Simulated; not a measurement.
# Geometry relaxation, with input and output: CH6ClSi (charge −1)

The run: geometry relaxation of CH6ClSi, charge −1, SMILES [Cl-].C[SiH3]. Method and program: RKS PBE0-D4/def2-TZVPD.

Figures and captions count atoms from 1; the log counts them from 0 in places.

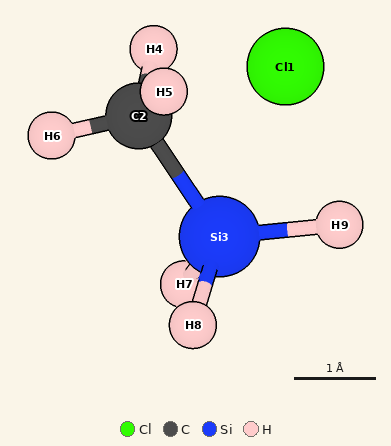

*The structure as given in the input (ball-and-stick view, seen at an oblique angle; atoms are numbered from 1 in the order of the input).*

Bond lengths as drawn: C–H 1.11 Å, C–Si 1.89 Å and H–Si 1.50 to 1.54 Å.

**The input**
```yaml
crystal:
  periodic: [false, false, false]
  atoms:
    - {symbol: Cl, position_ang: [-0.687489, -0.136096, -2.741682]}
    - {symbol: C, position_ang: [-0.214220, 0.984082, 0.419758]}
    - {symbol: Si, position_ang: [0.318150, -0.817756, 0.176996]}
    - {symbol: H, position_ang: [-0.611942, 1.354177, -0.544578]}
    - {symbol: H, position_ang: [0.649811, 1.604860, 0.734408]}
    - {symbol: H, position_ang: [-0.994453, 1.056552, 1.205228]}
    - {symbol: H, position_ang: [-0.798872, -1.779343, -0.096473]}
    - {symbol: H, position_ang: [0.833155, -1.249612, 1.561814]}
    - {symbol: H, position_ang: [1.505861, -1.016764, -0.715570]}
basis:
  gaussian: {orbitals: def2-TZVPD}
total_charge: -1
hamiltonian: {xc: pbe0, dispersion: d4}
relax: {f_tol: 0.005, max_steps: 200}
```

Launch command:
```bash
dft run in.yaml --threads 4 --pin off --events-out ev --progress --plain --max-ram 9574MiB
```

**The program's output**
```
Functional definition: PBE0
  name "PBE0"
  cite "Adamo & Barone, J. Chem. Phys. 110, 6158 (1999) doi:10.1063/1.478522"
  cite "Perdew, Burke & Ernzerhof, Phys. Rev. Lett. 77, 3865 (1996) doi:10.1103/PhysRevLett.77.3865"
  parent pbe
  parameter a = 0.25
  parameter kappa = 0.804
  parameter beta = 0.06672455060314922
  exchange = (1 - a)*pbe_x(kappa = kappa, mu = beta*pi^2/3) + a*exact_x
  correlation = pbe_c(beta = beta)
1084 factors; their error is unknown
mean field evaluation 1: about -21527.2693 eV, gradient 3.0e1 eV
mean field evaluation 2: about -21526.7074 eV, gradient 3.3e1 eV
mean field evaluation 4: about -21529.3751 eV, gradient 8.9e-1 eV
mean field evaluation 8: about -21529.3995 eV, gradient 2.7e-1 eV
mean field evaluation 16: about -21529.3996 eV, gradient 2.3e-5 eV
mean field -21529.39957273 eV, -791.1908411468 hartree, gradient 2.3e-5 eV, S^2 0.000000; 0 other end points of the search recorded, 0 dependent functions left out
the calculation of the forces begins
reference -21529.39961580 eV, -791.1908427293 hartree; 22, 22 occupied and 158, 158 virtual orbitals, 1084 factors
relax step   1: F+E_penalty+E_count = -21529.55919799 eV  Δ(F+E_penalty+E_count) = +0.000e0 eV  max|allowed force component| = 4.469e-1 eV/Å  Δτ_max = 0.0000 Å  (25 SCF iters, accepted)
these checks for a lower state are left out or cut short: starts, cluster_reference, orbital_swaps, neighbouring_geometries, increment
1084 factors; their error is unknown
mean field -21529.42081150 eV, -791.1916216572 hartree, gradient 7.2e-6 eV, S^2 0.000000; 0 other end points of the search recorded, 0 dependent functions left out
the calculation of the forces begins
reference -21529.42085451 eV, -791.1916232375 hartree; 22, 22 occupied and 158, 158 virtual orbitals, 1084 factors
relax step   2: F+E_penalty+E_count = -21529.58114907 eV  Δ(F+E_penalty+E_count) = -2.195e-2 eV  max|allowed force component| = 1.338e-1 eV/Å  Δτ_max = 0.0189 Å  (29 SCF iters, accepted)
these checks for a lower state are left out or cut short: starts, cluster_reference, orbital_swaps, neighbouring_geometries, increment
1084 factors; their error is unknown
mean field -21529.42265220 eV, -791.1916893016 hartree, gradient 7.0e-6 eV, S^2 0.000000; 0 other end points of the search recorded, 0 dependent functions left out
the calculation of the forces begins
reference -21529.42269517 eV, -791.1916908805 hartree; 22, 22 occupied and 158, 158 virtual orbitals, 1084 factors
relax step   3: F+E_penalty+E_count = -21529.58349354 eV  Δ(F+E_penalty+E_count) = -2.344e-3 eV  max|allowed force component| = 2.235e-2 eV/Å  Δτ_max = 0.0151 Å  (30 SCF iters, accepted)
these checks for a lower state are left out or cut short: starts, cluster_reference, orbital_swaps, neighbouring_geometries, increment
1084 factors; their error is unknown
mean field evaluation 32: about -21529.4005 eV, gradient 4.2e-4 eV
mean field -21529.42261429 eV, -791.1916879085 hartree, gradient 7.0e-6 eV, S^2 0.000000; 0 other end points of the search recorded, 0 dependent functions left out
the calculation of the forces begins
reference -21529.42265724 eV, -791.1916894869 hartree; 22, 22 occupied and 158, 158 virtual orbitals, 1084 factors
relax step   4: F+E_penalty+E_count = -21529.58378326 eV  Δ(F+E_penalty+E_count) = -2.897e-4 eV  max|allowed force component| = 3.112e-2 eV/Å  Δτ_max = 0.0117 Å  (30 SCF iters, accepted)
these checks for a lower state are left out or cut short: starts, cluster_reference, orbital_swaps, neighbouring_geometries, increment
1084 factors; their error is unknown
mean field -21529.42201941 eV, -791.1916660469 hartree, gradient 7.6e-6 eV, S^2 0.000000; 0 other end points of the search recorded, 0 dependent functions left out
the calculation of the forces begins
reference -21529.42206229 eV, -791.1916676229 hartree; 22, 22 occupied and 158, 158 virtual orbitals, 1084 factors
relax step   5: F+E_penalty+E_count = -21529.58439092 eV  Δ(F+E_penalty+E_count) = -6.077e-4 eV  max|allowed force component| = 4.034e-2 eV/Å  Δτ_max = 0.0458 Å  (30 SCF iters, accepted)
these checks for a lower state are left out or cut short: starts, cluster_reference, orbital_swaps, neighbouring_geometries, increment
1084 factors; their error is unknown
mean field -21529.42196756 eV, -791.1916641415 hartree, gradient 7.1e-6 eV, S^2 0.000000; 0 other end points of the search recorded, 0 dependent functions left out
the calculation of the forces begins
reference -21529.42201044 eV, -791.1916657173 hartree; 22, 22 occupied and 158, 158 virtual orbitals, 1084 factors
relax step   6: F+E_penalty+E_count = -21529.58447085 eV  Δ(F+E_penalty+E_count) = -7.994e-5 eV  max|allowed force component| = 1.632e-2 eV/Å  Δτ_max = 0.0057 Å  (30 SCF iters, accepted)
these checks for a lower state are left out or cut short: starts, cluster_reference, orbital_swaps, neighbouring_geometries, increment
1084 factors; their error is unknown
mean field -21529.42190610 eV, -791.1916618828 hartree, gradient 7.1e-6 eV, S^2 0.000000; 0 other end points of the search recorded, 0 dependent functions left out
the calculation of the forces begins
reference -21529.42194897 eV, -791.1916634583 hartree; 22, 22 occupied and 158, 158 virtual orbitals, 1084 factors
relax step   7: F+E_penalty+E_count = -21529.58448162 eV  Δ(F+E_penalty+E_count) = -1.076e-5 eV  max|allowed force component| = 5.932e-3 eV/Å  Δτ_max = 0.0028 Å  (30 SCF iters, accepted)
these checks for a lower state are left out or cut short: starts, cluster_reference, orbital_swaps, neighbouring_geometries, increment
1084 factors; their error is unknown
mean field -21529.42195663 eV, -791.1916637400 hartree, gradient 9.0e-5 eV, S^2 0.000000; 0 other end points of the search recorded, 0 dependent functions left out
the calculation of the forces begins
reference -21529.42199951 eV, -791.1916653155 hartree; 22, 22 occupied and 158, 158 virtual orbitals, 1084 factors
relax step   8: F+E_penalty+E_count = -21529.58448584 eV  Δ(F+E_penalty+E_count) = -4.222e-6 eV  max|allowed force component| = 1.019e-3 eV/Å  Δτ_max = 0.0014 Å  (19 SCF iters, accepted)
1084 factors; their error is unknown
mean field evaluation 64: about -21529.4220 eV, gradient 9.0e-5 eV
```

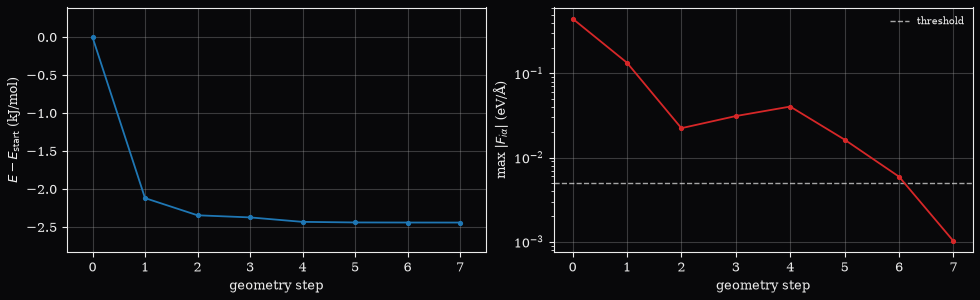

*Progress of the relaxation, step by step (the first geometry is step 0 here and step 1 in the log).*

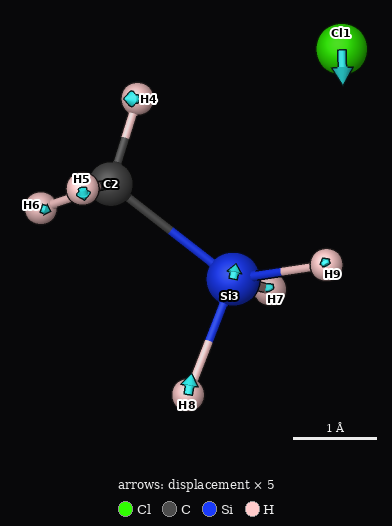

*The starting structure with the displacements as teal arrows, magnified 5 times (ball-and-stick view, seen at a tilt). The two geometries are laid on each other by the best rigid fit.*

Cl1 moves most after the best rigid fit: 0.092 Å. By element the largest moves are Cl 0.092 Å, H 0.056 Å, Si 0.041 Å, C 0.004 Å. Among the contacts that change: C2–Si3 1.894 → 1.876 Å, C2–H4 1.107 → 1.090 Å, Si3–H7 1.499 → 1.483 Å, Si3–H8 1.539 → 1.525 Å. Over 7 geometry steps the energy falls by 2.44 kJ/mol. The largest force component goes from 0.45 to 0.001 eV/Å. (Atoms are counted from 1 in the order of the input.)

```
mean field -21529.42195663 eV, -791.1916637400 hartree, gradient 9.0e-5 eV, S^2 0.000000; 1 other end points of the search recorded, 0 dependent functions left out
the calculation of the forces begins
reference -21529.42199951 eV, -791.1916653155 hartree; 22, 22 occupied and 158, 158 virtual orbitals, 1084 factors
Total energy: -21529.58452871 eV, -791.1976381537 hartree
Atom 0 at    -0.660234    -0.197393    -2.678938 Å, force     0.000033     0.000273     0.000469 eV/Å
Atom 1 at    -0.213296     0.983190     0.416512 Å, force     0.000145    -0.000598    -0.000421 eV/Å
Atom 2 at     0.304000    -0.799549     0.143169 Å, force     0.000354    -0.001019     0.000581 eV/Å
Atom 3 at    -0.601033     1.387040    -0.518666 Å, force    -0.000125     0.000304    -0.000070 eV/Å
Atom 4 at     0.644380     1.574929     0.751371 Å, force    -0.000379    -0.000237    -0.000092 eV/Å
Atom 5 at    -0.982883     1.035073     1.193005 Å, force     0.000357    -0.000047    -0.000370 eV/Å
Atom 6 at    -0.798364    -1.760275    -0.101368 Å, force    -0.000242     0.000469     0.000034 eV/Å
Atom 7 at     0.816209    -1.222056     1.516496 Å, force    -0.000094     0.000302    -0.000096 eV/Å
Atom 8 at     1.491221    -1.000860    -0.721681 Å, force    -0.000049     0.000552    -0.000034 eV/Å
Dipole moment:     0.226506     0.190924     1.069878 e Å
```

**Trajectory as extended XYZ (Å, eV, eV/Å), 8 frames, from step=1 to step=8**
```
9
Properties=species:S:1:pos:R:3:forces:R:3 step=1 energy=-21529.55920
Cl   -0.6875   -0.1361   -2.7417    0.0147  -0.0133   0.0408
C    -0.2142    0.9841    0.4198   -0.0516   0.1310  -0.0337
Si    0.3181   -0.8178    0.1770   -0.0089   0.0724   0.0566
H    -0.6119    1.3542   -0.5446    0.1841  -0.1683   0.4469
H     0.6498    1.6049    0.7344   -0.3719  -0.2846  -0.1354
H    -0.9945    1.0566    1.2052    0.3444  -0.0458  -0.3422
H    -0.7989   -1.7793   -0.0965    0.2171   0.1926   0.0498
H     0.8332   -1.2496    1.5618   -0.0920   0.0729  -0.2539
H     1.5059   -1.0168   -0.7156   -0.2359   0.0430   0.1711
9
Properties=species:S:1:pos:R:3:forces:R:3 step=2 energy=-21529.58115
Cl   -0.6834   -0.1424   -2.7279    0.0092  -0.0122   0.0204
C    -0.2132    0.9794    0.4170    0.0021  -0.0062  -0.0073
Si    0.3156   -0.8107    0.1754   -0.0280   0.0788  -0.0036
H    -0.6058    1.3502   -0.5359    0.0532  -0.0475   0.1338
H     0.6436    1.5902    0.7323   -0.1064  -0.0788  -0.0388
H    -0.9856    1.0472    1.1951    0.0962  -0.0108  -0.0987
H    -0.7922   -1.7646   -0.0938    0.0510   0.0457   0.0086
H     0.8268   -1.2413    1.5461   -0.0203   0.0207  -0.0512
H     1.4941   -1.0079   -0.7085   -0.0570   0.0103   0.0369
9
Properties=species:S:1:pos:R:3:forces:R:3 step=3 energy=-21529.58349
Cl   -0.6788   -0.1538   -2.7192    0.0057  -0.0072   0.0133
C    -0.2119    0.9770    0.4178    0.0055  -0.0173  -0.0072
Si    0.3128   -0.8055    0.1711   -0.0104   0.0128  -0.0224
H    -0.6020    1.3504   -0.5296   -0.0065   0.0165  -0.0028
H     0.6421    1.5828    0.7347    0.0060   0.0047   0.0028
H    -0.9817    1.0420    1.1924   -0.0071   0.0011   0.0048
H    -0.7919   -1.7574   -0.0962   -0.0018  -0.0024   0.0025
H     0.8227   -1.2331    1.5389    0.0052  -0.0078   0.0087
H     1.4886   -1.0023   -0.7101    0.0036  -0.0004   0.0004
9
Properties=species:S:1:pos:R:3:forces:R:3 step=4 energy=-21529.58378
Cl   -0.6753   -0.1612   -2.7108    0.0038  -0.0058   0.0077
C    -0.2122    0.9779    0.4172    0.0023  -0.0036  -0.0020
Si    0.3115   -0.8040    0.1674   -0.0075  -0.0044  -0.0311
H    -0.6019    1.3565   -0.5283   -0.0035   0.0081  -0.0017
H     0.6421    1.5819    0.7368    0.0082   0.0067   0.0052
H    -0.9821    1.0413    1.1918   -0.0082   0.0018   0.0082
H    -0.7929   -1.7569   -0.0971   -0.0039  -0.0036   0.0023
H     0.8224   -1.2340    1.5347    0.0033   0.0009   0.0122
H     1.4886   -1.0013   -0.7117    0.0057  -0.0001  -0.0008
9
Properties=species:S:1:pos:R:3:forces:R:3 step=5 energy=-21529.58439
Cl   -0.6613   -0.1942   -2.6823   -0.0014   0.0021  -0.0032
C    -0.2126    0.9815    0.4176   -0.0139   0.0403  -0.0116
Si    0.3052   -0.7995    0.1481    0.0035  -0.0293  -0.0204
H    -0.6008    1.3801   -0.5203    0.0042  -0.0049   0.0115
H     0.6436    1.5775    0.7485    0.0019  -0.0038   0.0032
H    -0.9830    1.0374    1.1928    0.0003  -0.0032   0.0038
H    -0.7986   -1.7570   -0.1021   -0.0003  -0.0027   0.0043
H     0.8178   -1.2273    1.5184    0.0018   0.0028   0.0100
H     1.4897   -0.9983   -0.7209    0.0039  -0.0012   0.0024
9
Properties=species:S:1:pos:R:3:forces:R:3 step=6 energy=-21529.58447
Cl   -0.6606   -0.1960   -2.6795    0.0003  -0.0005   0.0004
C    -0.2131    0.9825    0.4166   -0.0063   0.0163  -0.0069
Si    0.3042   -0.7997    0.1439    0.0029  -0.0075   0.0016
H    -0.6010    1.3857   -0.5191    0.0020  -0.0041   0.0031
H     0.6440    1.5756    0.7503    0.0029  -0.0021   0.0025
H    -0.9830    1.0358    1.1925   -0.0005  -0.0027   0.0035
H    -0.7987   -1.7597   -0.1003   -0.0008  -0.0012  -0.0037
H     0.8167   -1.2240    1.5163    0.0001   0.0029   0.0033
H     1.4917   -1.0000   -0.7207   -0.0005  -0.0012  -0.0037
9
Properties=species:S:1:pos:R:3:forces:R:3 step=7 energy=-21529.58448
Cl   -0.6598   -0.1976   -2.6776   -0.0004  -0.0001  -0.0015
C    -0.2133    0.9831    0.4164    0.0003  -0.0017  -0.0003
Si    0.3040   -0.7999    0.1429   -0.0016   0.0059   0.0008
H    -0.6011    1.3874   -0.5186    0.0003  -0.0010   0.0000
H     0.6444    1.5748    0.7514   -0.0005  -0.0008   0.0004
H    -0.9829    1.0350    1.1929    0.0012  -0.0004  -0.0002
H    -0.7985   -1.7604   -0.1019    0.0009  -0.0002   0.0024
H     0.8162   -1.2214    1.5168   -0.0008  -0.0014  -0.0040
H     1.4910   -1.0010   -0.7223    0.0005  -0.0003   0.0025
9
Properties=species:S:1:pos:R:3:forces:R:3 step=8 energy=-21529.58449
Cl   -0.6602   -0.1974   -2.6789    0.0000   0.0003   0.0005
C    -0.2133    0.9832    0.4165    0.0001  -0.0006  -0.0004
Si    0.3040   -0.7995    0.1432    0.0004  -0.0010   0.0006
H    -0.6010    1.3870   -0.5187   -0.0001   0.0003  -0.0001
H     0.6444    1.5749    0.7514   -0.0004  -0.0002  -0.0001
H    -0.9829    1.0351    1.1930    0.0004   0.0000  -0.0004
H    -0.7984   -1.7603   -0.1014   -0.0002   0.0005   0.0000
H     0.8162   -1.2221    1.5165   -0.0001   0.0003  -0.0001
H     1.4912   -1.0009   -0.7217    0.0000   0.0006   0.0000
```

**Summary**

- outcome: converged
- total energy: −21529.5845 eV
- mean-field energy: −21529.4220 eV
- dispersion energy: −0.1625 eV
- SCF solution under orbital rotations: stable
- largest force (length of the vector) at the end: 0.001 eV/Å
- hardware: 4 threads of Arm Neoverse V2, 23 GiB of memory available, shared host
- wall time: 19 s (CPU time 70 s)
- peak memory: 0.42 GiB
